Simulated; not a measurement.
**Single-point calculation, with input and output: BSiH3ClO (charge +1)**

System: BSiH3ClO, charge +1.
Method: RHF-CCSD(T), frozen core/def2-TZVPP.

The geometry comes from this level: PBE0-D4/def2-TZVP.

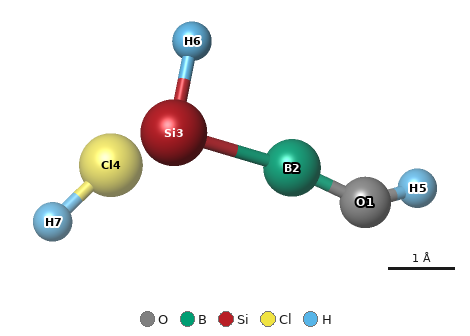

*The structure as given in the input (ball-and-stick view, seen at a tilt; atoms are numbered from 1 in the order of the input).*

**Results in brief**

```json
{"quantity": "outcome", "value": "converged"}
{"quantity": "total energy", "value": "−23135.2749 eV"}
{"quantity": "mean-field energy", "value": "−23116.5290 eV"}
{"quantity": "CCSD correlation", "value": "−17.9910 eV"}
{"quantity": "(T) correction", "value": "−0.7550 eV"}
{"quantity": "T1 diagnostic", "value": "0.016"}
{"quantity": "SCF solution under orbital rotations", "value": "stable"}
{"quantity": "hardware", "value": "2 threads of Arm Neoverse V1, 23 GiB of memory available, shared host"}
{"quantity": "wall time", "value": "45 s (CPU time 88 s)"}
{"quantity": "peak memory", "value": "1.9 GiB"}
```

**The input**
```yaml
crystal:
  periodic: [false, false, false]
  atoms:
    - {symbol: O, position_ang: [-0.497018, 1.617434, -1.339485]}
    - {symbol: B, position_ang: [-0.172707, 0.744475, -0.497506]}
    - {symbol: Si, position_ang: [0.732741, -0.743080, 0.540644]}
    - {symbol: Cl, position_ang: [-1.372845, -1.923521, 0.495923]}
    - {symbol: H, position_ang: [-1.049491, 2.408349, -1.359396]}
    - {symbol: H, position_ang: [0.242402, -0.062078, 1.798453]}
    - {symbol: H, position_ang: [-0.967544, -3.019435, -0.056963]}
basis:
  gaussian: {orbitals: def2-TZVPP}
total_charge: 1
correlation: {method: ccsd_t}
```

Command:
```bash
dft run in.yaml --threads 2 --pin off --events-out ev --progress --plain --max-ram 4352MiB
```

**Log**
```
Functional definition: HF
  name "HF"
  cite "Fock, Z. Phys. 61, 126 (1930) doi:10.1007/BF01340294"
  parent pbe
  exchange = exact_x
  correlation = 0
1127 factors; integrals over basis functions are off by at most 8.5e-4 eV
mean field evaluation 1: about -23111.4770 eV, gradient 5.0e1 eV
mean field evaluation 2: about -23111.7093 eV, gradient 5.0e1 eV
mean field evaluation 4: about -23116.4495 eV, gradient 3.7e0 eV
mean field evaluation 8: about -23116.5280 eV, gradient 3.5e-1 eV
mean field evaluation 16: about -23116.5290 eV, gradient 1.3e-6 eV
mean field evaluation 32: about -23108.0583 eV, gradient 2.5e0 eV
mean field -23116.52899886 eV, -849.5167717620 hartree, gradient 1.3e-6 eV, S^2 0.000000; 0 other end points of the search recorded, 0 dependent functions left out
12 core orbitals not correlated: weight in the atoms' cores, before any rotation towards them, 1.000 or more for the frozen orbitals, at most 0.000 for the correlated occupied ones
reference -23116.52899886 eV, -849.5167717620 hartree; 11, 11 occupied and 165, 165 virtual orbitals, 1127 factors
second order -16.78669430 eV of doubles, -0.00000000 eV of singles
cycle   1  -17.42617557 eV  change   -6.4e-1 eV  update   1.0e-1
cycle   2  -17.88657004 eV  change   -4.6e-1 eV  update   3.4e-2
cycle   3  -18.00768071 eV  change   -1.2e-1 eV  update   2.0e-2
cycle   4  -17.99231705 eV  change    1.5e-2 eV  update   5.4e-3
cycle   5  -17.99111790 eV  change    1.2e-3 eV  update   2.3e-3
cycle   6  -17.99133822 eV  change   -2.2e-4 eV  update   9.4e-4
cycle   7  -17.99084550 eV  change    4.9e-4 eV  update   3.7e-4
cycle   8  -17.99094415 eV  change   -9.9e-5 eV  update   1.7e-4
cycle   9  -17.99100081 eV  change   -5.7e-5 eV  update   6.2e-5
cycle  10  -17.99095339 eV  change    4.7e-5 eV  update   3.1e-5
cycle  11  -17.99097608 eV  change   -2.3e-5 eV  update   1.7e-5
cycle  12  -17.99097960 eV  change   -3.5e-6 eV  update   7.6e-6
```

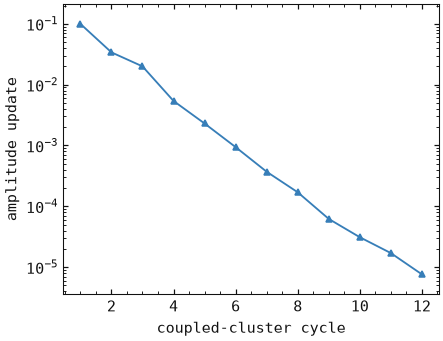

*Convergence of the coupled-cluster equations: amplitude update against the coupled-cluster cycle.*

The residual falls at every step.

```
perturbative correction -0.75496450 eV, -0.0277444336 hartree
Total energy: -23135.27494296 eV, -850.2056725012 hartree
```
